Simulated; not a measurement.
# Preparing BeH2 (Ibam) as a host crystal

Aim: the runs on the perfect crystal BeH2 (Ibam) that a defect calculation needs first.

Calculated with an electronic-structure code; plane-wave PAW DFT, PBEsol; single point of the host's primitive cell on a dense mesh, in the first sound run; inputs show where later runs differ.

### 1. Set-up

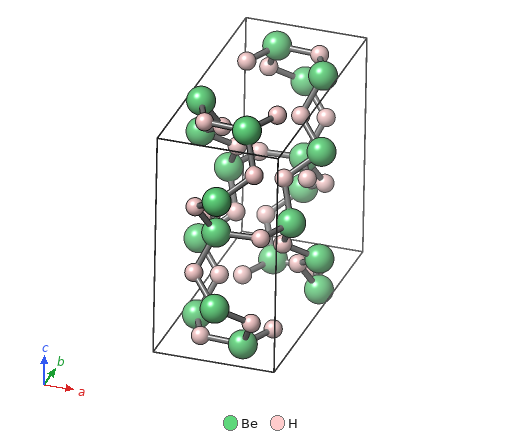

The starting structure, seen slightly off an axis (beryllium green, hydrogen pink). This picture shows the conventional cell, with its axes. Some periodic images of atoms are drawn too.

### 2. Primitive cell on a dense mesh

A dense mesh gives the host's converged energy, against which the supercell's sampling is tested.

The input, dense/input.yaml:

```yaml
crystal:
  lattice:
    - [-1.9966630754, 4.3786797741, 3.7688860799]
    - [1.9966630754, -4.3786797741, 3.7688860799]
    - [1.9966630754, 4.3786797741, -3.7688860799]
  atoms:
    - { symbol: Be, position: [0.25, 0.75, 0.5] }
    - { symbol: Be, position: [0.75, 0.25, 0.5] }
    - { symbol: Be, position: [0.1680935005, 0.6187252705, 0.786818771] }
    - { symbol: Be, position: [0.6680935005, 0.8812747295, 0.54936823] }
    - { symbol: Be, position: [0.3319064995, 0.1187252705, 0.45063177] }
    - { symbol: Be, position: [0.8319064995, 0.3812747295, 0.213181229] }
    - { symbol: H, position: [0.56444467, 0.3946316532, 0.6510856202] }
    - { symbol: H, position: [0.256453967, 0.0866409502, 0.6510856202] }
    - { symbol: H, position: [0.756453967, 0.1053683468, 0.1698130167] }
    - { symbol: H, position: [0.93555533, 0.5866409502, 0.8301869833] }
    - { symbol: H, position: [0.6802708578, 0.2411098285, 0.9213806863] }
    - { symbol: H, position: [0.1802708578, 0.2588901715, 0.4391610293] }
    - { symbol: H, position: [0.3197291422, 0.7588901715, 0.0786193137] }
    - { symbol: H, position: [0.8197291422, 0.7411098285, 0.5608389707] }
    - { symbol: H, position: [0.06444467, 0.4133590498, 0.1698130167] }
    - { symbol: H, position: [0.243546033, 0.8946316532, 0.8301869833] }
    - { symbol: H, position: [0.743546033, 0.9133590498, 0.3489143798] }
    - { symbol: H, position: [0.43555533, 0.6053683468, 0.3489143798] }
basis:
  ecutwfc: 420
  xc_grid: 2
hamiltonian:
  xc: pbesol
kpoints:
  mp_grid: { grid: [8, 8, 8] }
scf:
  occupations: { method: fermi_dirac, width: 0.01 }
  max_iter: 80
```

Started as:

```console
dft run input.yaml --threads 4 --pin off --max-ram 7536MiB --backend cpu --events-out ev --progress --plain --runs-dir out
```

Numbers of over 12 decimals in the logs are rounded to 6 here.

Output:

```text
Engine: dft, x86_64-unknown-linux-gnu
Pseudopotentials: kind: paw
Pseudopotential: Be, paw, valence charge 2, recommended cutoff 420 eV (normal), Be.paw
Pseudopotential: H, paw, valence charge 1, recommended cutoff 420 eV (normal), H.paw
Functional definition: PBEsol
  exchange = pbesol_x
  correlation = pbesol_c
Crystal: 18 atoms, lattice volume = 131.802 Å³
Basis set: ecut = 420 eV, 2585 PW (Γ), exchange–correlation on 90×90×90 points (8 copies of the dense FFT grid, shifted against one another)
Bands: 30, of which v1, the nominal top of the filled ones, is band 12 counted from 1 (11 counted from 0)
Symmetry: 8 space group operations
Space group: Ibam (ITA 72), of the structure as read, at distance tolerance 5.1e-5 Å
k-points: 95 of 512
Non-local potential: Be, projectors of the file, l = 0: 2, l = 1: 2, l = 2: 1
Non-local potential: H, projectors of the file, l = 0: 2, l = 1: 1
PAW form: soft (Blöchl's): semilocal exchange-correlation on the pseudo side does not see the compensation charge
PAW frozen core: Be, regenerated for the run's functional, and the local potential with it (the file was generated under x = pbe(κ = 0.804, μ = 0.219515), c = pbe(β = 0.066725))
PAW one-centre angular grid: Be, 110 points (default); XC on 64 Gauss nodes
PAW one-centre angular grid: H, 110 points (default); XC on 64 Gauss nodes
Initial density: superposition of atomic densities (neutral atoms: chi_scale 0, normalization atom), corrected by the library's trained network
Initial wavefunctions: pseudopotential atomic-orbital guess
Functional: x = pbesol(κ = 0.804, μ = 0.123457), c = pbesol(β = 0.046)
SCF iter   1: F=—  HF=-730.552059 eV  |F-HF|=—  |Δ(HF+E_count)|=         —  Δρ=9.38e-3  dr2=7.70e-2  ethr=1.77e-3  ⟨swp⟩=6.7  Hψ=15602  notcnv=0  defer=306
preconditioner: auto → none  [insulator: Δε(μ)=4.806 eV  Ē_g=12.003 eV  σ=0.010 eV  W_gap=1.00  n_scr=16 (ndim 8)  ℏωp=15.8 eV  f_vac=0.000  D(μ)=0.00/eV (n_scr^D=0)  ε∞_Penn≈2.7]
SCF iter   2: F=—  HF=-730.535818 eV  |F-HF|=—  |Δ(HF+E_count)|=   1.62e-2  Δρ=3.65e-3  dr2=1.20e-2  ethr=3.21e-4  ⟨swp⟩=1.1  Hψ=3619  notcnv=0  defer=740
SCF iter   3: F=—  HF=-730.533869 eV  |F-HF|=—  |Δ(HF+E_count)|=   1.95e-3  Δρ=2.33e-4  dr2=7.73e-5  ethr=4.98e-5  ⟨swp⟩=3.0  Hψ=3600  notcnv=0  defer=194
automatic band count: iteration 3 solves 21 bands in place of 30: the levels show a gap, and the empty bands left out lie too high to hold charge; the band table lists the bands solved (type scf.n_extra_bands for more)
SCF iter   4: F=—  HF=-730.533859 eV  |F-HF|=—  |Δ(HF+E_count)|=   9.70e-6  Δρ=8.70e-5  dr2=1.13e-5  ethr=3.22e-7  ⟨swp⟩=2.1  Hψ=2801  notcnv=0  defer=194
SCF iter   5: F=—  HF=-730.533863 eV  |F-HF|=—  |Δ(HF+E_count)|=   3.62e-6  Δρ=1.38e-5  dr2=1.61e-7  ethr=4.70e-8  ⟨swp⟩=2.2  Hψ=2789  notcnv=0  defer=194
SCF iter   6: F=-730.533863 eV  HF=-730.533863 eV  |F-HF|=5.84e-9  |Δ(HF+E_count)|=   3.38e-7  Δρ=1.55e-6  dr2=2.58e-9  ethr=5.49e-10  ⟨swp⟩=2.0  Hψ=3515  notcnv=0
SCF 1 converged in 6 iterations: F = -730.533863 eV  dr2 = 2.58e-9
  greatest PAW one-centre occupation: 0.373 electrons in one spin orbital (limit 2), on the Be atom at site 1 (counted from 0), in its partial waves of l = 0
SCF converged after 6 iterations
Free energy (F): -730.533863 eV
Harris-Foulkes:  -730.533863 eV  (|F-HF|=5.84e-9)
Internal energy: -730.533863 eV  (E = F + TS)
E sigma→0 (E₀):  -730.533863 eV
Fermi energy:    1.486014 eV
--- Per-component energies (eV) ---
  E_band       = -83.680366
  E_kinetic    = 283.709103
  E_local      = -253.953379  (includes V_loc(G=0)·N_el)
  E_nonlocal   = 46.232322
  E_hartree    = 57.606561
  E_xc         = -220.590418
  E_vxc        = -258.783199  (∫ρ·V_xc dr)
  E_paw        = -349.595889  (= ΣΔE_a)
  E_vpaw       = -16.083001  (= ΣTr[D̂ρ^β])
  E_aug_tail   = -0.015595  (compensation charges beyond the density's cutoff)
  E_ewald      = -293.983756
  E_core_change = 0.057188  (= ΣΔE_core)
  E_smearing   = -0.000000  (= −TS)
  E_closure    = -0.000000  (closes the sum)
  Σ components = -730.533863   (vs F -730.533863, Δ=0.00e0)
```

Run time: 2.6 s. Hardware: 4 threads of Intel Xeon 6975P-C (Granite Rapids), shared host; peak memory 0.68 GiB.

### 3. Self-consistent run

This step: plane-wave PAW DFT, PBEsol; single point of the defect-free supercell, a test of its k-points.

System of this step: BeH2 (Ibam). The cell holds 72 atoms: 24 Be and 48 H. Its edges and angles: a = 11.555 Å, b = 8.530 Å, c = 9.625 Å, α = 78.8°, β = 46.4°, γ = 54.8°.

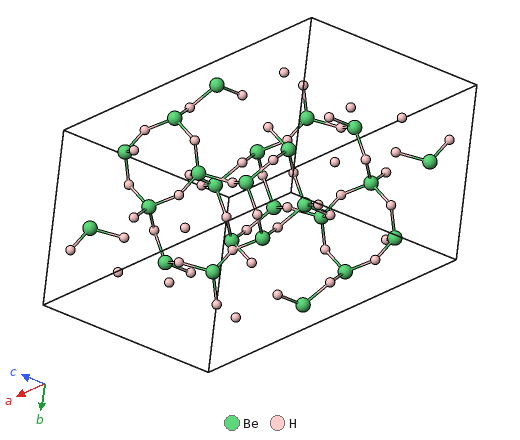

The cell of this step (beryllium green, hydrogen pink). Bonds to atoms that aren't drawn are left out. Some periodic images of atoms are drawn too.

The input, pristine.sampling/input.yaml:

```yaml
crystal:
  lattice:
    - [0.0, 8.7573595481, 7.5377721599]
    - [3.9933261508, 0.0, 7.5377721599]
    - [3.9933261508, 8.7573595481, 0.0]
  atoms:
    - { symbol: Be, position: [0.125, 0.625, 0.375] }
    - { symbol: Be, position: [0.375, 0.875, 0.625] }
    - { symbol: Be, position: [0.625, 0.125, 0.875] }
    - { symbol: Be, position: [0.875, 0.375, 0.125] }
    - { symbol: Be, position: [0.125, 0.625, 0.875] }
    - { symbol: Be, position: [0.375, 0.875, 0.125] }
    - { symbol: Be, position: [0.625, 0.125, 0.375] }
    - { symbol: Be, position: [0.875, 0.375, 0.625] }
    - { symbol: Be, position: [0.024684115, 0.475315885, 0.6434093855] }
    - { symbol: Be, position: [0.274684115, 0.725315885, 0.8934093855] }
    - { symbol: Be, position: [0.524684115, 0.975315885, 0.1434093855] }
    - { symbol: Be, position: [0.774684115, 0.225315885, 0.3934093855] }
    - { symbol: Be, position: [0.1434093855, 0.3565906145, 0.024684115] }
    - { symbol: Be, position: [0.3934093855, 0.6065906145, 0.274684115] }
    - { symbol: Be, position: [0.6434093855, 0.8565906145, 0.524684115] }
    - { symbol: Be, position: [0.8934093855, 0.1065906145, 0.774684115] }
    - { symbol: Be, position: [0.1065906145, 0.8934093855, 0.225315885] }
    - { symbol: Be, position: [0.3565906145, 0.1434093855, 0.475315885] }
    - { symbol: Be, position: [0.6065906145, 0.3934093855, 0.725315885] }
    - { symbol: Be, position: [0.8565906145, 0.6434093855, 0.975315885] }
    - { symbol: Be, position: [0.225315885, 0.774684115, 0.6065906145] }
    - { symbol: Be, position: [0.475315885, 0.024684115, 0.8565906145] }
    - { symbol: Be, position: [0.725315885, 0.274684115, 0.1065906145] }
    - { symbol: Be, position: [0.975315885, 0.524684115, 0.3565906145] }
    - { symbol: H, position: [0.1619041841, 0.9920911674, 0.2485451344] }
    - { symbol: H, position: [0.4119041841, 0.2420911674, 0.4985451344] }
    - { symbol: H, position: [0.6619041841, 0.4920911674, 0.7485451344] }
    - { symbol: H, position: [0.9119041841, 0.7420911674, 0.9985451344] }
    - { symbol: H, position: [0.0079088326, 0.8380958159, 0.4025404859] }
    - { symbol: H, position: [0.2579088326, 0.0880958159, 0.6525404859] }
    - { symbol: H, position: [0.5079088326, 0.3380958159, 0.9025404859] }
    - { symbol: H, position: [0.7579088326, 0.5880958159, 0.1525404859] }
    - { symbol: H, position: [0.2485451344, 0.5974595141, 0.6619041841] }
    - { symbol: H, position: [0.4985451344, 0.8474595141, 0.9119041841] }
    - { symbol: H, position: [0.7485451344, 0.0974595141, 0.1619041841] }
    - { symbol: H, position: [0.9985451344, 0.3474595141, 0.4119041841] }
    - { symbol: H, position: [0.0974595141, 0.7485451344, 0.9920911674] }
    - { symbol: H, position: [0.3474595141, 0.9985451344, 0.2420911674] }
    - { symbol: H, position: [0.5974595141, 0.2485451344, 0.4920911674] }
    - { symbol: H, position: [0.8474595141, 0.4985451344, 0.7420911674] }
    - { symbol: H, position: [0.2195805147, 0.7804194853, 0.4606903432] }
    - { symbol: H, position: [0.4695805147, 0.0304194853, 0.7106903432] }
    - { symbol: H, position: [0.7195805147, 0.2804194853, 0.9606903432] }
    - { symbol: H, position: [0.9695805147, 0.5304194853, 0.2106903432] }
    - { symbol: H, position: [0.2106903432, 0.2893096568, 0.4695805147] }
    - { symbol: H, position: [0.4606903432, 0.5393096568, 0.7195805147] }
    - { symbol: H, position: [0.7106903432, 0.7893096568, 0.9695805147] }
    - { symbol: H, position: [0.9606903432, 0.0393096568, 0.2195805147] }
    - { symbol: H, position: [0.0304194853, 0.4695805147, 0.7893096568] }
    - { symbol: H, position: [0.2804194853, 0.7195805147, 0.0393096568] }
    - { symbol: H, position: [0.5304194853, 0.9695805147, 0.2893096568] }
    - { symbol: H, position: [0.7804194853, 0.2195805147, 0.5393096568] }
    - { symbol: H, position: [0.0393096568, 0.9606903432, 0.7804194853] }
    - { symbol: H, position: [0.2893096568, 0.2106903432, 0.0304194853] }
    - { symbol: H, position: [0.5393096568, 0.4606903432, 0.2804194853] }
    - { symbol: H, position: [0.7893096568, 0.7106903432, 0.5304194853] }
    - { symbol: H, position: [0.1525404859, 0.5014548656, 0.2579088326] }
    - { symbol: H, position: [0.4025404859, 0.7514548656, 0.5079088326] }
    - { symbol: H, position: [0.6525404859, 0.0014548656, 0.7579088326] }
    - { symbol: H, position: [0.9025404859, 0.2514548656, 0.0079088326] }
    - { symbol: H, position: [0.0014548656, 0.6525404859, 0.5880958159] }
    - { symbol: H, position: [0.2514548656, 0.9025404859, 0.8380958159] }
    - { symbol: H, position: [0.5014548656, 0.1525404859, 0.0880958159] }
    - { symbol: H, position: [0.7514548656, 0.4025404859, 0.3380958159] }
    - { symbol: H, position: [0.2420911674, 0.4119041841, 0.8474595141] }
    - { symbol: H, position: [0.4920911674, 0.6619041841, 0.0974595141] }
    - { symbol: H, position: [0.7420911674, 0.9119041841, 0.3474595141] }
    - { symbol: H, position: [0.9920911674, 0.1619041841, 0.5974595141] }
    - { symbol: H, position: [0.0880958159, 0.2579088326, 0.0014548656] }
    - { symbol: H, position: [0.3380958159, 0.5079088326, 0.2514548656] }
    - { symbol: H, position: [0.5880958159, 0.7579088326, 0.5014548656] }
    - { symbol: H, position: [0.8380958159, 0.0079088326, 0.7514548656] }
basis:
  ecutwfc: 420
  xc_grid: 2
hamiltonian:
  xc: pbesol
kpoints:
  mp_grid: { grid: [1, 1, 1] }
scf:
  occupations: { method: fermi_dirac, width: 0.01 }
  max_iter: 80
```

Output:

```text
[...]
Crystal: 72 atoms, lattice volume = 527.207 Å³
Basis set: ecut = 420 eV, 10305 PW (Γ), exchange–correlation on 160×120×144 points (8 copies of the dense FFT grid, shifted against one another)
Bands: 120, of which v1, the nominal top of the filled ones, is band 48 counted from 1 (47 counted from 0)
Symmetry: 32 space group operations
[...]
k-points: 1
[...]
SCF iter   1: F=—  HF=-2921.026202 eV  |F-HF|=—  |Δ(HF+E_count)|=         —  Δρ=8.46e-3  dr2=2.40e-1  ethr=1.77e-3  ⟨swp⟩=8.0  Hψ=794  notcnv=0  defer=6
[...]
SCF iter   6: F=-2920.967965 eV  HF=-2920.967965 eV  |F-HF|=4.86e-8  |Δ(HF+E_count)|=   1.75e-6  Δρ=2.83e-6  dr2=5.11e-8  ethr=5.49e-10  ⟨swp⟩=2.0  Hψ=107  notcnv=0
SCF 1 converged in 6 iterations: F = -2920.967965 eV  dr2 = 5.11e-8
[...]
SCF converged after 6 iterations
Free energy (F): -2920.967965 eV
[...]
Internal energy: -2920.967965 eV  (E = F + TS)
E sigma→0 (E₀):  -2920.967965 eV
Fermi energy:    1.484549 eV
[...]
```

Elapsed: 0.73 s, on 4 threads; peak memory 0.64 GiB.

Numbers from this step:

| Property | Result |
| --- | --- |
| energy over dense mesh | 0.01622 eV/atom |

(Part 1 of 3 ends here.)

[Logs are printed without paths, hosts, clocks, repeated set-up lines and the standing remarks that a program may print on its own settings, such as how far it seeks lower states.]

[Hosts, paths, dates, database ids (printed as entryN), source tags and the programs' standing remarks are cut or masked in the printed files.]

[Runs of the host that timed out are not shown.]

[For some hosts the program warned that the k-mesh of the response run may be too coarse for force constants and the static dielectric constant; such warnings are not always shown.]
